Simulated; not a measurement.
# Bands by layer and vacuum level of the (110) face of TiO2 (24-atom slab), part 5 of 5

How far below the vacuum do the levels of the (110) face of TiO2 (24-atom slab) lie, and where along the normal do they sit?

What experiments report for this system:
- Work function, sputtered TiO2(110) surface, earlier experiment: 5.3 eV (sputtered (reduced) TiO2(110) surface; Literature value for a sputtered, reduced (defective, carrier-doped) surface, not the ideal stoichiometric one). Quoted in “Electrostatic potential measurement at the Pt/TiO2 interface using electron holography”, 2021, arxiv:2104.14774.
- Band energy, valence band maximum relative to vacuum, (110) face: -7.2 eV (ultraviolet photoelectron spectroscopy; single-crystal substrate, roughness 0.3 nm; UPS onset on a substrate crystal; surface termination and cleanliness not specified in passage). “Effect of Single-Crystal TiO2/Perovskite Band Alignment on the Kinetics of Electron Extraction”, 2024, pmc:10895670.

DFT, PBE, plane-wave PAW, scalar-relativistic; PAW set soft_1.

So far, gap on the k-mesh (eV): step 3 (relaxing the atoms) 1.70.

## (7) Z+1 stand-in on atom 3

System of this step: Ti15VO32. The cell holds 48 atoms: 32 O, 1 V and 15 Ti. Its edges and angles: a = 5.915 Å, b = 6.494 Å, c = 28.275 Å, α = 90.0°, β = 90.0°, γ = 90.0°. It derives from TiO2. Regions: L1, 2 atoms (2 O); L2, 8 atoms (1 V, 3 Ti and 4 O); L3, 2 atoms (2 O); mid, 20 atoms (8 Ti and 12 O); rest, 16 atoms (12 O and 4 Ti). Vacuum lies along c.

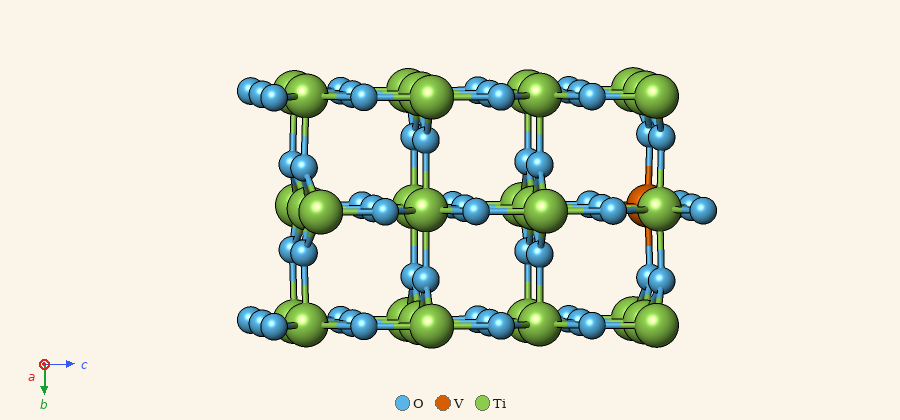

The cell of this step (oxygen blue, vanadium orange, titanium green). Some periodic images of atoms are drawn too.

The same swap on atom 3.

input.yaml reads:

```yaml
crystal:
  lattice:
    - [5.9148, 0.0, 0.0]
    - [0.0, 6.4943515211, 0.0]
    - [0.0, 0.0, 28.2748439231]
  atoms:
    - { symbol: O, position: [0.5, 0.5, 0.7164667009] }
    - { symbol: O, position: [1.0, 0.5, 0.7164667009] }
    - { symbol: V, position: [0.25, 0.5, 0.6782372302], spin: -0.6 }
    - { symbol: Ti, position: [0.75, 0.5, 0.6782372302], spin: -0.6 }
    - { symbol: Ti, position: [0.5, 0.0, 0.6693645718], spin: 0.6 }
    - { symbol: Ti, position: [1.0, 0.0, 0.6693645718], spin: 0.6 }
    - { symbol: O, position: [0.25, 0.8137769085, 0.6803885846] }
    - { symbol: O, position: [0.75, 0.8137769085, 0.6803885846] }
    - { symbol: O, position: [0.25, 0.1862230915, 0.6803885846] }
    - { symbol: O, position: [0.75, 0.1862230915, 0.6803885846] }
    - { symbol: O, position: [0.5, 0.5, 0.6257174102] }
    - { symbol: O, position: [1.0, 0.5, 0.6257174102] }
    - { symbol: O, position: [0.5, 0.0, 0.6043453212] }
    - { symbol: O, position: [1.0, 0.0, 0.6043453212] }
    - { symbol: Ti, position: [0.25, 0.0, 0.557421639], spin: -0.6 }
    - { symbol: Ti, position: [0.75, 0.0, 0.557421639], spin: -0.6 }
    - { symbol: Ti, position: [0.5, 0.5, 0.557421639], spin: 0.6 }
    - { symbol: Ti, position: [1.0, 0.5, 0.557421639], spin: 0.6 }
    - { symbol: O, position: [0.25, 0.30496, 0.557421639] }
    - { symbol: O, position: [0.75, 0.30496, 0.557421639] }
    - { symbol: O, position: [0.25, 0.69504, 0.557421639] }
    - { symbol: O, position: [0.75, 0.69504, 0.557421639] }
    - { symbol: O, position: [0.5, 0.0, 0.512623573] }
    - { symbol: O, position: [1.0, 0.0, 0.512623573] }
    - { symbol: O, position: [0.5, 0.5, 0.487376427] }
    - { symbol: O, position: [1.0, 0.5, 0.487376427] }
    - { symbol: Ti, position: [0.25, 0.5, 0.442578361], spin: -0.6 }
    - { symbol: Ti, position: [0.75, 0.5, 0.442578361], spin: -0.6 }
    - { symbol: Ti, position: [0.5, 0.0, 0.442578361], spin: 0.6 }
    - { symbol: Ti, position: [1.0, 0.0, 0.442578361], spin: 0.6 }
    - { symbol: O, position: [0.25, 0.80496, 0.442578361] }
    - { symbol: O, position: [0.75, 0.80496, 0.442578361] }
    - { symbol: O, position: [0.25, 0.19504, 0.442578361] }
    - { symbol: O, position: [0.75, 0.19504, 0.442578361] }
    - { symbol: O, position: [0.5, 0.5, 0.3956546788] }
    - { symbol: O, position: [1.0, 0.5, 0.3956546788] }
    - { symbol: O, position: [0.5, 0.0, 0.3742825898] }
    - { symbol: O, position: [1.0, 0.0, 0.3742825898] }
    - { symbol: Ti, position: [0.25, 0.0, 0.3217627698], spin: -0.6 }
    - { symbol: Ti, position: [0.75, 0.0, 0.3217627698], spin: -0.6 }
    - { symbol: Ti, position: [0.5, 0.5, 0.3306354282], spin: 0.6 }
    - { symbol: Ti, position: [1.0, 0.5, 0.3306354282], spin: 0.6 }
    - { symbol: O, position: [0.25, 0.3137769085, 0.3196114154] }
    - { symbol: O, position: [0.75, 0.3137769085, 0.3196114154] }
    - { symbol: O, position: [0.25, 0.6862230915, 0.3196114154] }
    - { symbol: O, position: [0.75, 0.6862230915, 0.3196114154] }
    - { symbol: O, position: [0.5, 0.0, 0.2835332991] }
    - { symbol: O, position: [1.0, 0.0, 0.2835332991] }
magnetization:
  spin_polarized: true
kpoints:
  mp_grid: { grid: [6, 4, 1] }
scf:
  occupations: { method: fermi_dirac, width: 0.02 }
  n_extra_bands: 20
hamiltonian:
  xc: pbe
  pseudopotentials: { kind: paw, paw: { folder: soft_1 } }
output:
  forces: true
  write_potential: true
  volumetric_format: []
efield:
  axis: 3
  dipole_correction: true
```

The run is started by

```sh
$ dft run input.yaml --threads 4 --pin off --max-ram 14336MiB --backend cpu --events-out ev --progress --plain --runs-dir out
```

Numbers of over 12 decimals in the logs are rounded to 6 here.

Output:

```text
[...]
Crystal: 48 atoms, lattice volume = 1086.116 Å³
Basis set: ecut = 420 eV, 21237 PW (Γ), exchange–correlation on 80×90×384 points (8 copies of the dense FFT grid, shifted against one another)
Bands: 213, of which v1, the nominal top of the filled ones, is band 193 counted from 1 (192 counted from 0)
[...]
k-point 1 ↑: bands = [... 189 lower, -0.0944, -0.0334, 0.1596, 2.0631, 2.0768, 2.2944, 2.3485, 2.5125, ... 16 higher]
  k-point 2 ↑: bands = [... 189 lower, -0.1622, -0.0565, -0.0477, 2.0759, 2.0864, 2.1490, 2.1767, 2.3717, ... 16 higher]
  k-point 11 ↓: bands = [... 189 lower, -0.2377, -0.0933, -0.0932, 1.7873, 2.2050, 2.4263, 2.4406, 2.4690, ... 16 higher]
[key lines of the parts left out:]
SCF converged after 18 iterations
Magnetization: -0.9771 μB (192.0114 up, 192.9886 down)
Free energy (F): -58625.929845 eV
Fermi energy:    1.984402 eV
Dipole field:    D = 0.011750 V/Å  (p = 0.070526 e·Å, saw-weighted, corrected)
Work function:   Φ+ = 5.3562 eV   Φ− = 5.6884 eV
```

Elapsed: 12 min, on 4 threads of Intel Xeon at 2.50GHz (Skylake/Cascade Lake), shared host; peak memory 6.5 GiB.

Numbers from this step:

```yaml
free_energy: -58625.9298 eV
energy_at_zero_smearing: -58625.9280 eV
smearing_term_ts: 0.003711 eV
fermi_energy: 1.984 eV
gap_by_band_count: 0.06626 eV
magnetization: -0.9771 μB
absolute_magnetization: 1.225 μB
symmetry_operations: 4
```

The cell carries a net spin moment of 0.98 μB and an absolute one of 1.23 μB.

## (8) Z+1 stand-in on atom 11

System of this step: Ti16O31F. The cell holds 48 atoms: 31 O, 16 Ti and 1 F. Its edges and angles: a = 5.915 Å, b = 6.494 Å, c = 28.275 Å, α = 90.0°, β = 90.0°, γ = 90.0°. It derives from TiO2. Regions: L1, 2 atoms (2 O); L2, 8 atoms (4 Ti and 4 O); L3, 2 atoms (1 F and 1 O); mid, 20 atoms (8 Ti and 12 O); rest, 16 atoms (12 O and 4 Ti). Vacuum lies along c.

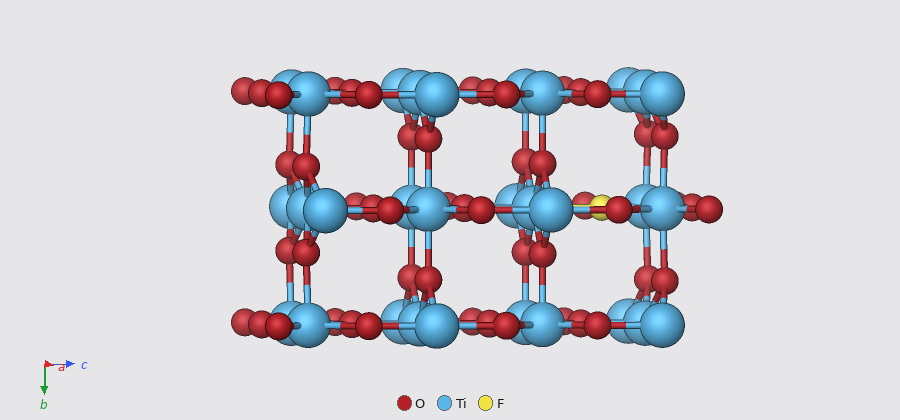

The cell of this step (oxygen red, titanium blue, fluorine yellow). Some periodic images of atoms are drawn too.

The same swap on atom 11.

Edit input.yaml of step 7 so:

```diff
@@ -8,3 +8,3 @@
     - { symbol: O, position: [1.0, 0.5, 0.7164667009] }
-    - { symbol: V, position: [0.25, 0.5, 0.6782372302], spin: -0.6 }
+    - { symbol: Ti, position: [0.25, 0.5, 0.6782372302], spin: -0.6 }
     - { symbol: Ti, position: [0.75, 0.5, 0.6782372302], spin: -0.6 }
@@ -16,3 +16,3 @@
     - { symbol: O, position: [0.75, 0.1862230915, 0.6803885846] }
-    - { symbol: O, position: [0.5, 0.5, 0.6257174102] }
+    - { symbol: F, position: [0.5, 0.5, 0.6257174102] }
     - { symbol: O, position: [1.0, 0.5, 0.6257174102] }
```

Output:

```text
[...]
Crystal: 48 atoms, lattice volume = 1086.116 Å³
Basis set: ecut = 420 eV, 21237 PW (Γ), exchange–correlation on 80×90×384 points (8 copies of the dense FFT grid, shifted against one another)
Bands: 213, of which v1, the nominal top of the filled ones, is band 193 counted from 1 (192 counted from 0)
[...]
k-point 1 ↑: bands = [... 189 lower, 0.1280, 0.2111, 0.3333, 2.2236, 2.3234, 2.3484, 2.3971, 2.5240, ... 16 higher]
  k-point 2 ↑: bands = [... 189 lower, -0.0717, 0.1873, 0.1882, 2.1463, 2.2358, 2.3202, 2.3407, 2.3930, ... 16 higher]
  k-point 11 ↓: bands = [... 189 lower, -0.0937, 0.1470, 0.1471, 2.3253, 2.4449, 2.5127, 2.6063, 2.6716, ... 16 higher]
[key lines of the parts left out:]
SCF converged after 28 iterations
Magnetization: 0.5295 μB (192.7647 up, 192.2353 down)
Free energy (F): -58456.342565 eV
Fermi energy:    2.245226 eV
Dipole field:    D = 0.028834 V/Å  (p = 0.173069 e·Å, saw-weighted, corrected)
Work function:   Φ+ = 4.8703 eV   Φ− = 5.6856 eV
```

Elapsed: 17 min, on 4 threads; peak memory 6.5 GiB; 65 min of CPU time.

Numbers from this step:

```yaml
free_energy: -58456.3426 eV
energy_at_zero_smearing: -58456.3332 eV
smearing_term_ts: 0.01877 eV
fermi_energy: 2.245 eV
magnetization: 0.5295 μB
absolute_magnetization: 0.9603 μB
```

The cell carries a net spin moment of 0.53 μB and an absolute one of 0.96 μB.

## (9) Z+1 stand-in on atom 19

System of this step: Ti16O31F. The cell holds 48 atoms: 31 O, 16 Ti and 1 F. Its edges and angles: a = 5.915 Å, b = 6.494 Å, c = 28.275 Å, α = 90.0°, β = 90.0°, γ = 90.0°. It derives from TiO2. Regions: L1, 2 atoms (2 O); L2, 8 atoms (4 Ti and 4 O); L3, 2 atoms (2 O); mid, 20 atoms (8 Ti, 1 F and 11 O); rest, 16 atoms (12 O and 4 Ti). Vacuum lies along c.

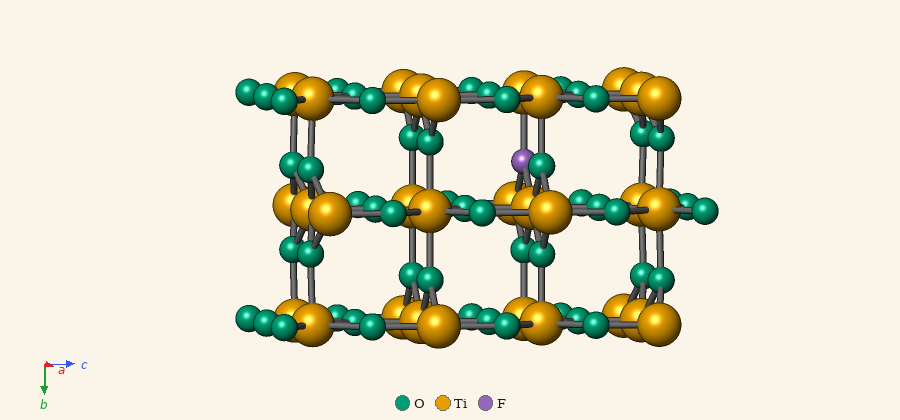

The cell of this step (oxygen teal, titanium orange, fluorine purple). Some periodic images of atoms are drawn too.

The same swap on atom 19.

Edit input.yaml of step 8 so:

```diff
@@ -16,3 +16,3 @@
     - { symbol: O, position: [0.75, 0.1862230915, 0.6803885846] }
-    - { symbol: F, position: [0.5, 0.5, 0.6257174102] }
+    - { symbol: O, position: [0.5, 0.5, 0.6257174102] }
     - { symbol: O, position: [1.0, 0.5, 0.6257174102] }
@@ -24,3 +24,3 @@
     - { symbol: Ti, position: [1.0, 0.5, 0.557421639], spin: 0.6 }
-    - { symbol: O, position: [0.25, 0.30496, 0.557421639] }
+    - { symbol: F, position: [0.25, 0.30496, 0.557421639] }
     - { symbol: O, position: [0.75, 0.30496, 0.557421639] }
```

Output:

```text
[...]
Crystal: 48 atoms, lattice volume = 1086.116 Å³
Basis set: ecut = 420 eV, 21237 PW (Γ), exchange–correlation on 80×90×384 points (8 copies of the dense FFT grid, shifted against one another)
Bands: 213, of which v1, the nominal top of the filled ones, is band 193 counted from 1 (192 counted from 0)
[...]
k-point 1 ↑: bands = [... 189 lower, -0.0408, 0.0371, 0.1408, 2.1784, 2.2462, 2.2598, 2.3495, 2.3821, ... 16 higher]
  k-point 2 ↑: bands = [... 189 lower, -0.2514, 0.0015, 0.0144, 2.1515, 2.2252, 2.2771, 2.3361, 2.3563, ... 16 higher]
  k-point 11 ↓: bands = [... 189 lower, -0.2666, -0.0343, -0.0318, 2.2756, 2.2867, 2.3273, 2.3612, 2.4950, ... 16 higher]
[key lines of the parts left out:]
SCF converged after 22 iterations
Magnetization: -0.7457 μB (192.1272 up, 192.8728 down)
Free energy (F): -58455.706938 eV
Fermi energy:    2.105128 eV
Dipole field:    D = 0.012008 V/Å  (p = 0.072077 e·Å, saw-weighted, corrected)
Work function:   Φ+ = 5.3180 eV   Φ− = 5.6576 eV
```

The job ended after 14 min (4 threads; peak memory 6.5 GiB).

Numbers from this step:

- free energy: -58455.7069 eV
- energy at zero smearing: -58455.7018 eV
- smearing term TS: 0.01024 eV
- Fermi energy: 2.105 eV
- magnetization: -0.7457 μB
- absolute magnetization: 0.8867 μB
- symmetry operations: 2

The cell carries a net spin moment of 0.75 μB and an absolute one of 0.89 μB.

## (10) Z+1 stand-in on atom 15

System of this step: Ti15VO32. The cell holds 48 atoms: 32 O, 15 Ti and 1 V. Its edges and angles: a = 5.915 Å, b = 6.494 Å, c = 28.275 Å, α = 90.0°, β = 90.0°, γ = 90.0°. It derives from TiO2. Regions: L1, 2 atoms (2 O); L2, 8 atoms (4 Ti and 4 O); L3, 2 atoms (2 O); mid, 20 atoms (1 V, 7 Ti and 12 O); rest, 16 atoms (12 O and 4 Ti). Vacuum lies along c.

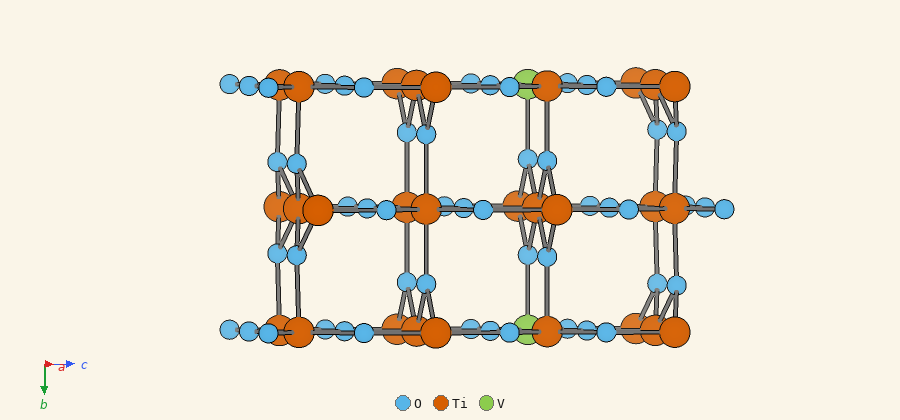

The cell of this step (oxygen blue, titanium orange, vanadium green). Some periodic images of atoms are drawn too.

The same swap on atom 15.

Edit input.yaml of step 9 so:

```diff
@@ -20,3 +20,3 @@
     - { symbol: O, position: [1.0, 0.0, 0.6043453212] }
-    - { symbol: Ti, position: [0.25, 0.0, 0.557421639], spin: -0.6 }
+    - { symbol: V, position: [0.25, 0.0, 0.557421639], spin: -0.6 }
     - { symbol: Ti, position: [0.75, 0.0, 0.557421639], spin: -0.6 }
@@ -24,3 +24,3 @@
     - { symbol: Ti, position: [1.0, 0.5, 0.557421639], spin: 0.6 }
-    - { symbol: F, position: [0.25, 0.30496, 0.557421639] }
+    - { symbol: O, position: [0.25, 0.30496, 0.557421639] }
     - { symbol: O, position: [0.75, 0.30496, 0.557421639] }
```

Output:

```text
[...]
Crystal: 48 atoms, lattice volume = 1086.116 Å³
Basis set: ecut = 420 eV, 21237 PW (Γ), exchange–correlation on 80×90×384 points (8 copies of the dense FFT grid, shifted against one another)
Bands: 213, of which v1, the nominal top of the filled ones, is band 193 counted from 1 (192 counted from 0)
[...]
k-point 1 ↑: bands = [... 189 lower, -0.1654, -0.1370, 0.0464, 1.8433, 1.8799, 1.9238, 2.1268, 2.3026, ... 16 higher]
  k-point 2 ↑: bands = [... 189 lower, -0.2313, -0.1621, -0.1597, 1.6965, 1.8990, 1.9343, 2.0394, 2.1519, ... 16 higher]
  k-point 11 ↓: bands = [... 189 lower, -0.2412, -0.2103, -0.2025, 1.0949, 1.3938, 1.4498, 2.3146, 2.3236, ... 16 higher]
[key lines of the parts left out:]
SCF converged after 21 iterations
Magnetization: -1.0000 μB (192.0000 up, 193.0000 down)
Free energy (F): -58625.775191 eV
Fermi energy:    1.174839 eV
Dipole field:    D = -0.000439 V/Å  (p = -0.002632 e·Å, saw-weighted, corrected)
Work function:   Φ+ = 6.3982 eV   Φ− = 6.3859 eV
```

Wall time 14 min (4 threads); peak memory 6.5 GiB; 54 min of CPU time.

This step gave:

* free energy: -58625.7752 eV
* energy at zero smearing: -58625.7749 eV
* smearing term TS: 6.71e-4 eV
* Fermi energy: 1.175 eV
* gap by band count: 0.1325 eV
* magnetization: -1.0000 μB
* absolute magnetization: 1.281 μB
* symmetry operations: 4

The cell carries a net spin moment of 1.00 μB and an absolute one of 1.28 μB.

## (11) Shifts from the Z+1 runs

An atom with a screened core hole acts like the next element, so the difference of two such total energies is the shift between the two sites; positive is more bound. Shifts count from the last listed atom of each element.

```
atom   region  replaced by  shell meant  free energy (eV)  shift (eV)
  O1  layer 1            F           1s        -58456.198       -0.49
  O9  layer 2            F           1s        -58455.489       +0.22
 O11  layer 3            F           1s        -58456.343       -0.64
 O19   middle            F           1s        -58455.707       +0.00
 Ti3  layer 2            V           2p        -58625.930       -0.15
Ti15   middle            V           2p        -58625.775       +0.00
```

The stand-in's nearest image is 5.9 Å away. The method gives no absolute levels and the same shift for every shell of an atom.

## (12) Results

- ionisation potential: 7.35 eV
- electron affinity (Kohn–Sham): 5.65 eV
- Ti 3d centre of the filled part above −10 eV, from the plotted curve, middle: -3.58 eV
- O core shifts among the listed atoms, from the last listed one: -0.64 to +0.22 eV
- Ti core shifts among the listed atoms, from the last listed one: -0.15 to +0.00 eV

What this shows: The valence top of the (110) face of TiO2 (24-atom slab) lies 7.35 eV below the vacuum and the lowest empty level 5.65 eV. Only the strongest levels a point were stored, too few to count surface states. Core shifts by the Z+1 route: O -0.64 to +0.22 eV; Ti -0.15 to +0.00 eV. Among the sites run, the most bound O 1s level is that of O9 (layer 2), bonded to 3 Ti; the least bound, 0.85 eV shallower, that of O11 (layer 3), bonded to 3 Ti. Among the sites run, the most bound Ti 2p level is that of Ti15 (middle), bonded to 6 O; the least bound, 0.15 eV shallower, that of Ti3 (layer 2), bonded to 6 O. At 21.2 eV the valence spectrum has its highest listed peaks within 10.8 eV at 0.8 eV (O 2p), 2.2 eV (O 2p) and 4.1 eV (O 2p). At 1486.7 eV the valence spectrum has its highest listed peaks within 13 eV at 0.9 eV (O 2p), 2.2 eV (O 2p) and 4.1 eV (O 2p), and the deeper O 2s line at 16.8 eV is higher still. The shell named is the one with most of the intensity, cross sections included, not always the one with most states there. In the main run, from 1486.7 eV towards hard X-rays the O 2s share grows by 11 points, as its cross section falls more slowly with photon energy than those of the shells it gains on. No difference from the measured values is worked out, since they weren't matched one to one with these outputs. The slab's own atoms span 12.2 Å, so bulk bands appear as a few quantum-well levels, and states of the two faces can mix. The affinity uses the Kohn–Sham gap, which is too small, so the true affinity is lower and the true ionisation potential usually higher.

[Logs are printed without paths, hosts, clocks, repeated set-up lines and the standing remarks that a program may print on its own settings, such as how far it seeks lower states.]

[Hosts, paths, dates, database ids (printed as entryN), source tags and the programs' standing remarks are cut or masked in the printed files.]

[Maps of the electrostatic potential energy from the program leave out the sawtooth potential of an applied field or a dipole correction, so their vacuum need not be flat; work functions include it.]
